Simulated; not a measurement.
**Geometry relaxation, with input and output: Ga$_{2}$O$_{3}$ (part 1 of 4)**

- system: Ga$_{2}$O$_{3}$ (slab, 30 atoms in the cell)
- method: DFT PBE, scalar-relativistic, plane waves, PAW, no spin polarisation

The structure derives from an entry of the Crystallography Open Database.

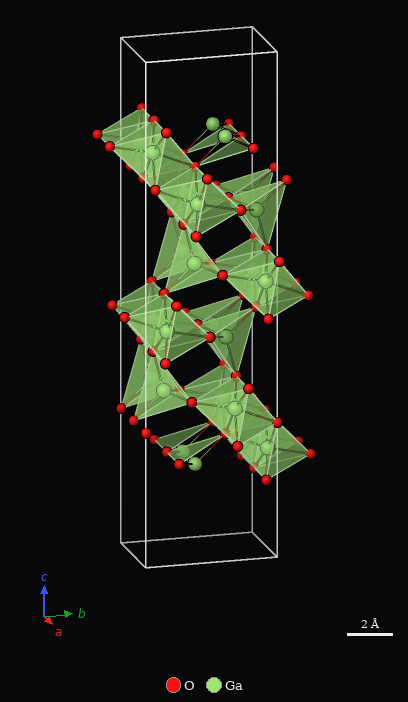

**Figure 1.** The starting structure (polyhedral view of the 2 × 1 repeat of the cell, with the vacuum cut short, seen slightly off an axis; polyhedra are completed across the faces of the cell).

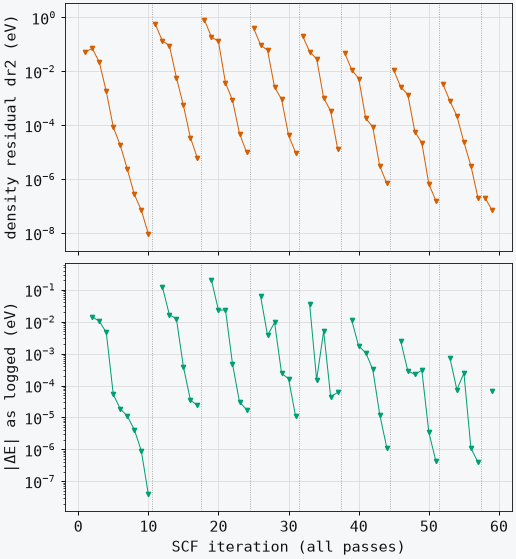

**Figure 2.** Convergence of the self-consistent field: density residual dr2 and size of the energy change against the SCF iteration. The dotted lines part the SCF passes of the relaxation: geometry steps, rejected trials and re-solves on a re-selected basis. The 9 passes take 2 to 10 iterations each, 59 in all.

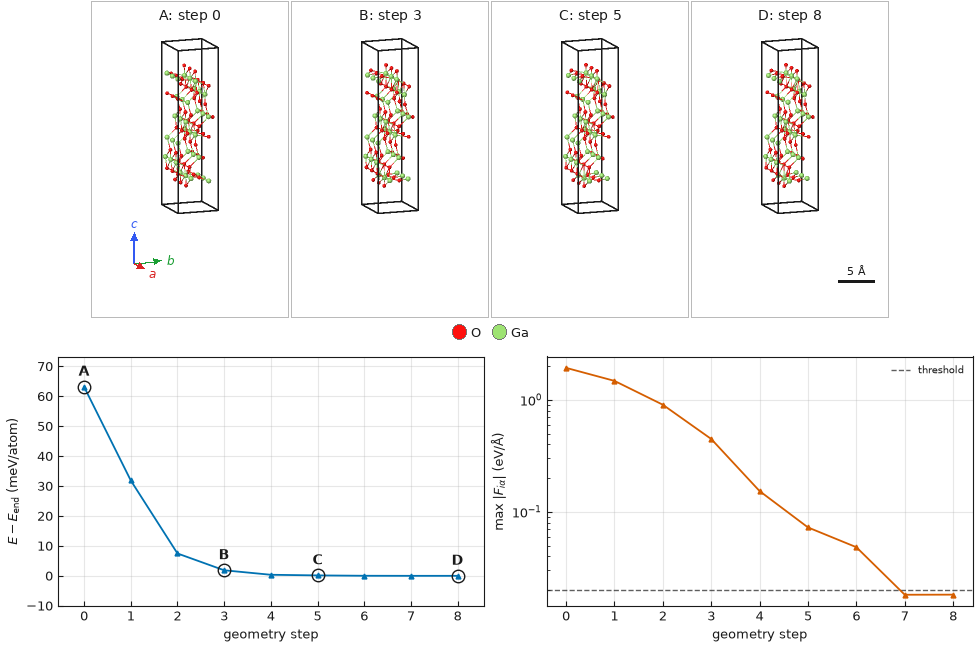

**Figure 3.** Frames of the relaxation (ball-and-stick view of the 3 × 1 repeat of the cell, with the vacuum cut short (origin shifted), seen slightly off an axis) above the curves, on which the letters mark them (the first geometry is step 0 here and step 1 in the log).

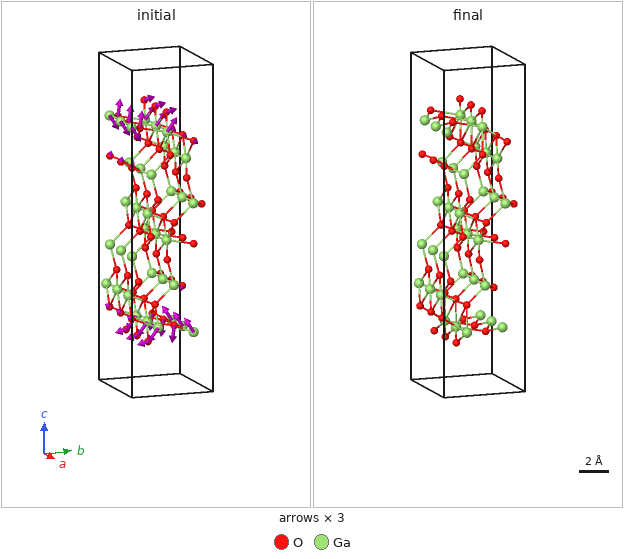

**Figure 4.** Before (left) and after (right) the relaxation, at one scale (ball-and-stick view of the 3 × 1 repeat of the cell, with the vacuum cut short (origin shifted), seen slightly off an axis). The pink arrows give the displacements, magnified 3 times. The largest moves, 0.42 Å, are those of Ga2, O3, Ga4, Ga27, O28 and Ga29. Largest moves by element: Ga 0.42 Å, O 0.42 Å. The cell doesn't change. Distances before and after: Ga4–O6 2.108 → 2.349 Å, Ga27–O28 1.971 → 2.171 Å, Ga27–O30 1.967 → 1.823 Å, Ga2–O5 1.895 → 1.809 Å. Among the angles that change: O3–Ga2–O5 106.1° → 121.5°, Ga27–O30–Ga27 103.2° → 115.5°, O1–Ga4–O1 103.2° → 115.5°. Over 8 geometry steps the energy falls by 63.2 meV per atom. The largest force component goes from 1.9 to 0.018 eV/Å. (Atoms are counted from 1 in the order of the input.)

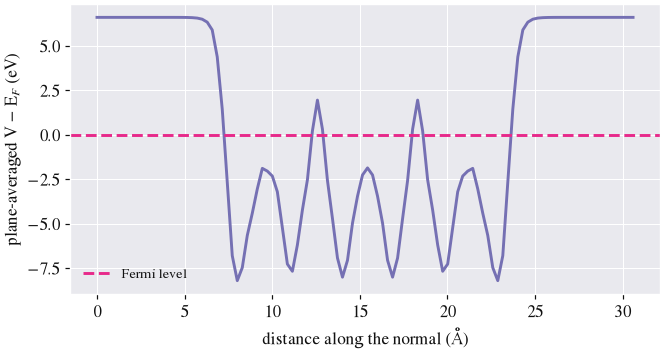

**Figure 5.** Plane average of the electrostatic potential energy of an electron across the cell, from the Fermi level. The vacuum level lies 6.61 eV above the Fermi level.

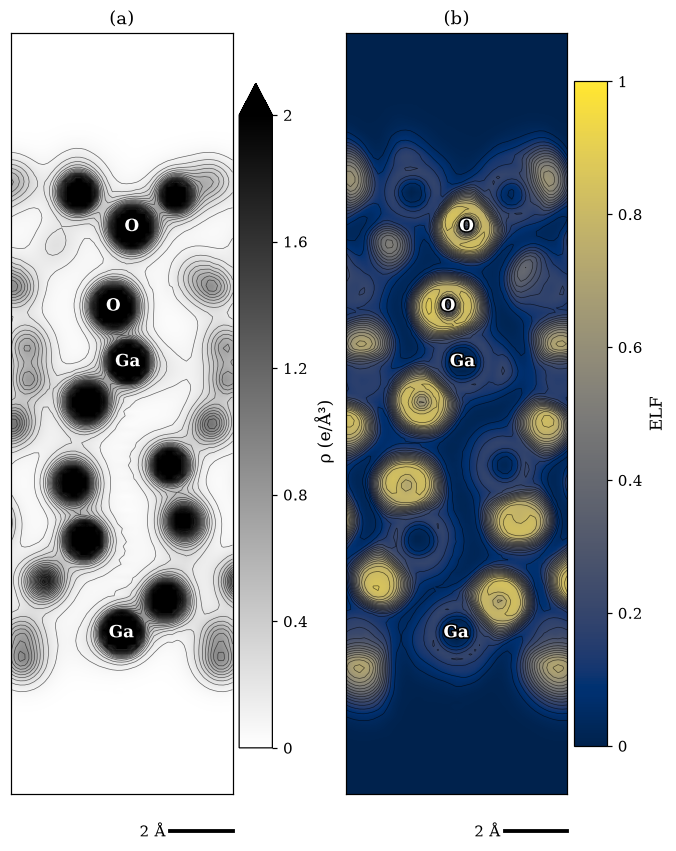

**Figure 6.** (a) valence pseudo-density; (b) electron localisation function on the (11̄0) plane of the calculation cell, a cut from vacuum to vacuum. Ga–O (1.85 Å): ρ is about 0.81 e/Å³ halfway; the ELF is about 0.40 at the midpoint. The density dies away to nearly zero in the vacuum. In a PAW calculation such maps are meaningful between the atoms, not at the nuclei.

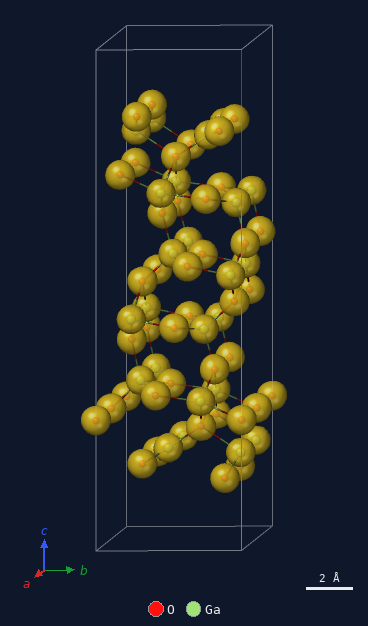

**Figure 7.** Isosurface of the valence pseudo-density at 1.5 e/Å³ (yellow), seen slightly off an axis. Sticks mark near contacts. At this value the density breaks into separate islands; it holds about 65 % of the electrons treated as valence (semicore included). It is pinched off along the Ga–O (1.81 Å), Ga–O (1.85 Å), Ga–O (1.89 Å) and Ga–O (1.96 Å) contacts. On the grid the lowest density along these lines, outside the cores, is 0.89 e/Å³ (Ga–O, 1.81 Å), 0.79 e/Å³ (Ga–O, 1.85 Å), 0.73 e/Å³ (Ga–O, 1.89 Å) and 0.63 e/Å³ (Ga–O, 1.96 Å).

The input and output of the run follow.

**The input**
```yaml
crystal:
  lattice:
    - [3.0835130457, 0.0, 0.0]
    - [-1.5417565229, 6.2274411719, 0.0]
    - [0.0, 0.0, 30.8836265346]
  atoms:
    - { symbol: O, position: [0.9604969901, 0.9209939803, 0.2428471278] }
    - { symbol: Ga, position: [0.2246374288, 0.4492748576, 0.2606102454] }
    - { symbol: O, position: [0.6444503626, 0.2889007252, 0.270114789] }
    - { symbol: Ga, position: [0.4883983126, 0.9767966253, 0.2807493912] }
    - { symbol: O, position: [0.334175033, 0.6683500661, 0.3032037116] }
    - { symbol: O, position: [0.001160406, 0.002320812, 0.327003374] }
    - { symbol: Ga, position: [0.8469371264, 0.6938742528, 0.3494576945] }
    - { symbol: O, position: [0.6908850765, 0.3817701529, 0.3600922966] }
    - { symbol: Ga, position: [0.1106980103, 0.2213960205, 0.3695968402] }
    - { symbol: O, position: [0.3748384489, 0.7496768978, 0.3873599578] }
    - { symbol: O, position: [0.0722754698, 0.1445509396, 0.427743585] }
    - { symbol: Ga, position: [0.3364159085, 0.6728318169, 0.4455067026] }
    - { symbol: O, position: [0.7562288423, 0.5124576845, 0.4550112462] }
    - { symbol: Ga, position: [0.6001767923, 0.2003535846, 0.4656458483] }
    - { symbol: O, position: [0.4459535127, 0.8919070254, 0.4881001688] }
    - { symbol: O, position: [0.1129388857, 0.2258777714, 0.5118998312] }
    - { symbol: Ga, position: [0.9587156061, 0.9174312122, 0.5343541517] }
    - { symbol: O, position: [0.8026635561, 0.6053271123, 0.5449887538] }
    - { symbol: Ga, position: [0.2224764899, 0.4449529799, 0.5544932974] }
    - { symbol: O, position: [0.4866169286, 0.9732338572, 0.572256415] }
    - { symbol: O, position: [0.1840539495, 0.368107899, 0.6126400422] }
    - { symbol: Ga, position: [0.4481943882, 0.8963887763, 0.6304031598] }
    - { symbol: O, position: [0.868007322, 0.7360146439, 0.6399077034] }
    - { symbol: Ga, position: [0.711955272, 0.423910544, 0.6505423055] }
    - { symbol: O, position: [0.5577319924, 0.1154639848, 0.672996626] }
    - { symbol: O, position: [0.2247173654, 0.4494347307, 0.6967962884] }
    - { symbol: Ga, position: [0.0704940858, 0.1409881715, 0.7192506088] }
    - { symbol: O, position: [0.9144420358, 0.8288840716, 0.729885211] }
    - { symbol: Ga, position: [0.3342549696, 0.6685099392, 0.7393897546] }
    - { symbol: O, position: [0.5983954083, 0.1967908165, 0.7571528722] }
basis:
  ecutwfc: 420
kpoints:
  mp_grid: { grid: [9, 5, 1] }
hamiltonian:
  xc: pbe
scf:
  occupations: { method: gaussian, width: 0.05 }
output:
  forces: true
  eigenvalues: true
  write_density: true
  write_potential: true
  elf: true
  volumetric_format: npy
relax:
  adjacent_minimum: "off"
  f_tol: 0.02
  max_steps: 60
efield:
  axis: 3
  dipole_correction: true
```

Launched with:
```bash
dft run input.yaml --threads 4 --pin off --max-ram 10240MiB --backend cpu --events-out ev --progress --plain --runs-dir out
```

**Output**
```
Warning: crystal.symmetry: narrowed to the stabiliser of the k-point mesh — unitary ops 2 → 1; excluded 1 operation that carries a point of the 9×5×1 mesh (shift [0, 0, 0]) off the mesh (the run samples exactly the mesh kpoints.mp_grid names, as under crystal.symmetry.detect: false, and its converged state has the mesh's symmetry, not the crystal's; ε∞, the Born charges and the force constants of a linear response (`dielectric:` by the response, `phonons.method: dfpt`) are averaged over those of the crystal's operations that the state keeps within a tolerance, where `mesh_tensors`, `unaveraged_element` or `gamma_mean_max_change_ev_ang2` stands beside them; a row that `dielectric.field_direction` solves alone is averaged likewise, with nothing beside; a Γ-centred mesh of equal divisions is mapped onto itself by every operation and keeps the whole group, as does a half-shifted one under kpoints.further_shifts: images)
Engine: dft, aarch64-unknown-linux-gnu
Pseudopotentials: kind: paw
Pseudopotential: O, paw, valence charge 6, recommended cutoff 420 eV (normal), O.paw
Pseudopotential: Ga, paw, valence charge 13, recommended cutoff 420 eV (normal), Ga.paw
Functional definition: PBE
  parameter kappa = 0.804
  parameter beta = 0.06672455060314922
  exchange = pbe_x(kappa = kappa, mu = beta*pi^2/3)
  correlation = pbe_c(beta = beta)
Crystal: 30 atoms, lattice volume = 593.040 Å³
Basis set: ecut = 420 eV, 11579 PW (Γ), exchange–correlation on 48×90×432 points (8 copies of the dense FFT grid, shifted against one another)
Bands: 162, of which v1, the nominal top of the filled ones, is band 132 counted from 1 (131 counted from 0)
Symmetry: 1 space group operations
k-points: 23 of 45 (time reversal used)
Non-local potential: O, projectors of the file, l = 0: 2, l = 1: 2, l = 2: 1
Non-local potential: Ga, projectors of the file, l = 0: 2, l = 1: 2, l = 2: 3, l = 3: 1
PAW form: soft (Blöchl's): semilocal exchange-correlation on the pseudo side does not see the compensation charge
PAW one-centre angular grid: O, 110 points (default); XC on 64 Gauss nodes
PAW one-centre angular grid: Ga, 590 points (default); XC on 64 Gauss nodes
Initial density: superposition of atomic densities (neutral atoms: chi_scale 0, normalization atom), corrected by the library's trained network
Initial wavefunctions: pseudopotential atomic-orbital guess
Functional: x = pbe(κ = 0.804, μ = 0.2195149727645171), c = pbe(β = 0.06672455060314922)
SCF iter   1: F=—  HF=-55614.556615 eV  |F-HF|=—  |Δ(HF+E_count)|=         —  Δρ=3.38e-3  dr2=5.27e-2  ethr=1.77e-3  p=0.000 e·Å  D=1.03e-13 V/Å  ΔV_dip=-0.00 eV  dr2_dipole=1.12e-10  V_vac-E_F(+/−)=6.07/6.07 eV  ⟨swp⟩=6.0  Hψ=14680  notcnv=0  defer=437
efield: sawtooth ramp at fractional position 0.9500 (placed from the atoms, in the widest stretch of the axis that holds none; the zero of the levels goes with the place), width 0.1000; the density the first Hamiltonian is built on has a dipole p = 0.000 e·Å; the dipole correction subtracts the counter field D = 1.03e-13 V/Å, which shifts the + side's vacuum level by -0.00 eV against the − side's; the planar-averaged density in the ramp window peaks in size at 2.7e-5 e/Å³
preconditioner: auto → LDOS  [insulator: Δε(μ)=0.094 eV  Ē_g=16.625 eV  σ=0.050 eV  W_gap=0.70  n_scr=134 (ndim 8)  ℏωp=24.8 eV  f_vac=0.426  D(μ)=1.45/eV (n_scr^D=6)  ε∞_Penn≈3.2  β→1.0]
SCF iter   2: F=—  HF=-55614.570708 eV  |F-HF|=—  |Δ(HF+E_count)|=   1.41e-2  Δρ=2.66e-3  dr2=7.03e-2  ethr=2.00e-5  p=0.000 e·Å  D=8.23e-6 V/Å  ΔV_dip=-0.00 eV  dr2_dipole=9.69e-11  V_vac-E_F(+/−)=6.09/6.09 eV  ⟨swp⟩=2.1  Hψ=7466  notcnv=0  defer=563
SCF iter   3: F=—  HF=-55614.560267 eV  |F-HF|=—  |Δ(HF+E_count)|=   1.04e-2  Δρ=1.57e-3  dr2=2.20e-2  ethr=2.00e-5  p=0.000 e·Å  D=5.39e-6 V/Å  ΔV_dip=-0.00 eV  dr2_dipole=5.05e-10  V_vac-E_F(+/−)=6.08/6.08 eV  ⟨swp⟩=2.4  Hψ=6338  notcnv=0  defer=563
SCF iter   4: F=—  HF=-55614.555641 eV  |F-HF|=—  |Δ(HF+E_count)|=   4.63e-3  Δρ=5.22e-4  dr2=1.80e-3  ethr=8.33e-6  p=0.000 e·Å  D=1.60e-6 V/Å  ΔV_dip=-0.00 eV  dr2_dipole=6.92e-9  V_vac-E_F(+/−)=6.07/6.07 eV  ⟨swp⟩=2.0  Hψ=5746  notcnv=0  defer=536
SCF iter   5: F=—  HF=-55614.555693 eV  |F-HF|=—  |Δ(HF+E_count)|=   5.25e-5  Δρ=1.25e-4  dr2=8.54e-5  ethr=6.83e-7  p=0.000 e·Å  D=1.09e-6 V/Å  ΔV_dip=-0.00 eV  dr2_dipole=5.39e-9  V_vac-E_F(+/−)=6.08/6.08 eV  ⟨swp⟩=2.0  Hψ=6199  notcnv=0  defer=536
SCF iter   6: F=—  HF=-55614.555712 eV  |F-HF|=—  |Δ(HF+E_count)|=   1.86e-5  Δρ=5.67e-5  dr2=1.80e-5  ethr=3.23e-8  p=0.000 e·Å  D=9.30e-7 V/Å  ΔV_dip=-0.00 eV  dr2_dipole=4.57e-9  V_vac-E_F(+/−)=6.08/6.08 eV  ⟨swp⟩=3.0  Hψ=7014  notcnv=0  defer=536
iter 7 did not close the SCF: its close was put off until two iterations running show no level that it waits for move by more than its bar (scf_convergence_deferred on its scf_iter line)
SCF iter   7: F=-55614.555727 eV  HF=-55614.555723 eV  |F-HF|=3.94e-6  |Δ(HF+E_count)|=   1.10e-5  Δρ=2.08e-5  dr2=2.37e-6  ethr=3.79e-9  p=0.000 e·Å  D=7.16e-7 V/Å  ΔV_dip=-0.00 eV  dr2_dipole=2.88e-9  V_vac-E_F(+/−)=6.08/6.08 eV  ⟨swp⟩=22.8  Hψ=41396  notcnv=0
iter 8 did not close the SCF: its close was put off until two iterations running show no level that it waits for move by more than its bar (scf_convergence_deferred on its scf_iter line)
SCF iter   8: F=-55614.555728 eV  HF=-55614.555727 eV  |F-HF|=9.01e-7  |Δ(HF+E_count)|=   4.16e-6  Δρ=7.24e-6  dr2=2.72e-7  ethr=8.96e-10  p=0.000 e·Å  D=4.12e-7 V/Å  ΔV_dip=-0.00 eV  dr2_dipole=1.26e-9  V_vac-E_F(+/−)=6.08/6.08 eV  ⟨swp⟩=13.5  Hψ=31679  notcnv=0
iter 9 did not close the SCF: its close was put off until two iterations running show no level that it waits for move by more than its bar (scf_convergence_deferred on its scf_iter line)
SCF iter   9: F=-55614.555728 eV  HF=-55614.555728 eV  |F-HF|=8.35e-8  |Δ(HF+E_count)|=   8.93e-7  Δρ=3.77e-6  dr2=7.10e-8  ethr=1.03e-10  p=0.000 e·Å  D=2.22e-7 V/Å  ΔV_dip=-0.00 eV  dr2_dipole=3.57e-10  V_vac-E_F(+/−)=6.08/6.08 eV  ⟨swp⟩=12.5  Hψ=29295  notcnv=0
SCF iter  10: F=-55614.555728 eV  HF=-55614.555728 eV  |F-HF|=7.76e-8  |Δ(HF+E_count)|=   3.89e-8  Δρ=1.42e-6  dr2=9.20e-9  ethr=2.69e-11  p=0.000 e·Å  D=1.29e-7 V/Å  ΔV_dip=-0.00 eV  dr2_dipole=1.04e-10  V_vac-E_F(+/−)=6.08/6.08 eV  ⟨swp⟩=9.6  Hψ=27886  notcnv=0
SCF 1 converged in 10 iterations: F = -55614.555728 eV  dr2 = 9.20e-9
  greatest PAW one-centre occupation: 0.998 electrons in one spin orbital (limit 2), on the Ga atom at site 13 (counted from 0), in its partial waves of l = 2
relax step   1: F+E_penalty+E_count = -55614.55572791 eV  Δ(F+E_penalty+E_count) = +0.000e0 eV  max|allowed force component| = 1.931e0 eV/Å  Δτ_max = 0.0000 Å  (10 SCF iters, dr2 threshold 1.00e-5 eV, accepted)
Initial density: handed on by an earlier stage of this run
Initial wavefunctions: those handed on with the density
iter 1 solved again at ethr=2.11e-4 eV; its pass at ethr=3.10e-3 eV (dr2=5.58e-1 eV) is discarded
SCF iter   1: F=—  HF=-55615.647977 eV  |F-HF|=—  |Δ(HF+E_count)|=         —  Δρ=1.39e-2  dr2=5.56e-1  ethr=2.11e-4  p=0.000 e·Å  D=1.29e-7 V/Å  ΔV_dip=-0.00 eV  dr2_dipole=1.66e-11  V_vac-E_F(+/−)=6.08/6.08 eV  ⟨swp⟩=1.0  Hψ=13532  notcnv=0  defer=548
efield: sawtooth ramp at fractional position 0.9500 (handed on by an earlier solve), width 0.1000; the density the first Hamiltonian is built on has a dipole p = 0.000 e·Å; the dipole correction subtracts the counter field D = 1.29e-7 V/Å, which shifts the + side's vacuum level by -0.00 eV against the − side's; the planar-averaged density in the ramp window peaks in size at 1.1e-5 e/Å³
preconditioner: auto → Resta (q_TF=auto, 2.384 Å⁻¹)  ε∞=3.2  [insulator: Δε(μ)=0.295 eV  Ē_g=16.625 eV  σ=0.050 eV  W_gap=1.00  n_scr=134 (ndim 8)  ℏωp=24.8 eV  f_vac=0.425  D(μ)=0.00/eV (n_scr^D=0)  ε∞_Penn≈3.2  vacuum switching on, ρ_ref=2.0e-2 e/Å³]
SCF iter   2: F=—  HF=-55615.524097 eV  |F-HF|=—  |Δ(HF+E_count)|=   1.24e-1  Δρ=6.93e-3  dr2=1.35e-1  ethr=2.11e-4  p=0.000 e·Å  D=7.31e-6 V/Å  ΔV_dip=-0.00 eV  dr2_dipole=1.89e-9  V_vac-E_F(+/−)=6.16/6.16 eV  ⟨swp⟩=2.0  Hψ=4516  notcnv=0  defer=548
SCF iter   3: F=—  HF=-55615.507672 eV  |F-HF|=—  |Δ(HF+E_count)|=   1.64e-2  Δρ=3.61e-3  dr2=8.99e-2  ethr=5.10e-5  p=-0.000 e·Å  D=-3.59e-7 V/Å  ΔV_dip=0.00 eV  dr2_dipole=2.24e-10  V_vac-E_F(+/−)=6.31/6.31 eV  ⟨swp⟩=2.0  Hψ=6340  notcnv=0  defer=548
SCF iter   4: F=—  HF=-55615.495256 eV  |F-HF|=—  |Δ(HF+E_count)|=   1.24e-2  Δρ=9.67e-4  dr2=5.89e-3  ethr=3.40e-5  p=0.000 e·Å  D=1.44e-6 V/Å  ΔV_dip=-0.00 eV  dr2_dipole=1.87e-11  V_vac-E_F(+/−)=6.25/6.25 eV  ⟨swp⟩=2.0  Hψ=7060  notcnv=0  defer=559
SCF iter   5: F=—  HF=-55615.494870 eV  |F-HF|=—  |Δ(HF+E_count)|=   3.86e-4  Δρ=3.44e-4  dr2=5.43e-4  ethr=2.23e-6  p=0.000 e·Å  D=1.10e-6 V/Å  ΔV_dip=-0.00 eV  dr2_dipole=1.91e-11  V_vac-E_F(+/−)=6.26/6.26 eV  ⟨swp⟩=2.6  Hψ=6022  notcnv=0  defer=559
SCF iter   6: F=—  HF=-55615.494835 eV  |F-HF|=—  |Δ(HF+E_count)|=   3.51e-5  Δρ=1.14e-4  dr2=3.43e-5  ethr=3.79e-8  p=0.000 e·Å  D=5.33e-7 V/Å  ΔV_dip=-0.00 eV  dr2_dipole=8.54e-12  V_vac-E_F(+/−)=6.26/6.26 eV  ⟨swp⟩=23.3  Hψ=43981  notcnv=0
SCF iter   7: F=-55615.494858 eV  HF=-55615.494858 eV  |F-HF|=7.70e-7  |Δ(HF+E_count)|=   2.37e-5  Δρ=3.74e-5  dr2=6.06e-6  ethr=1.30e-8  p=-0.000 e·Å  D=-1.84e-7 V/Å  ΔV_dip=0.00 eV  dr2_dipole=5.40e-12  V_vac-E_F(+/−)=6.27/6.27 eV  ⟨swp⟩=14.8  Hψ=39958  notcnv=0
SCF 2 converged in 7 iterations: F = -55615.494858 eV  dr2 = 6.06e-6
[... from here on the iterations of each SCF are left out, up to the last one ...]
```

The PBE relaxation behind this (30 atoms in its input) took 20 min of wall time on 4 threads of Arm Neoverse V1, with a peak memory of 3 GiB. The host was shared, and the program was a development build.
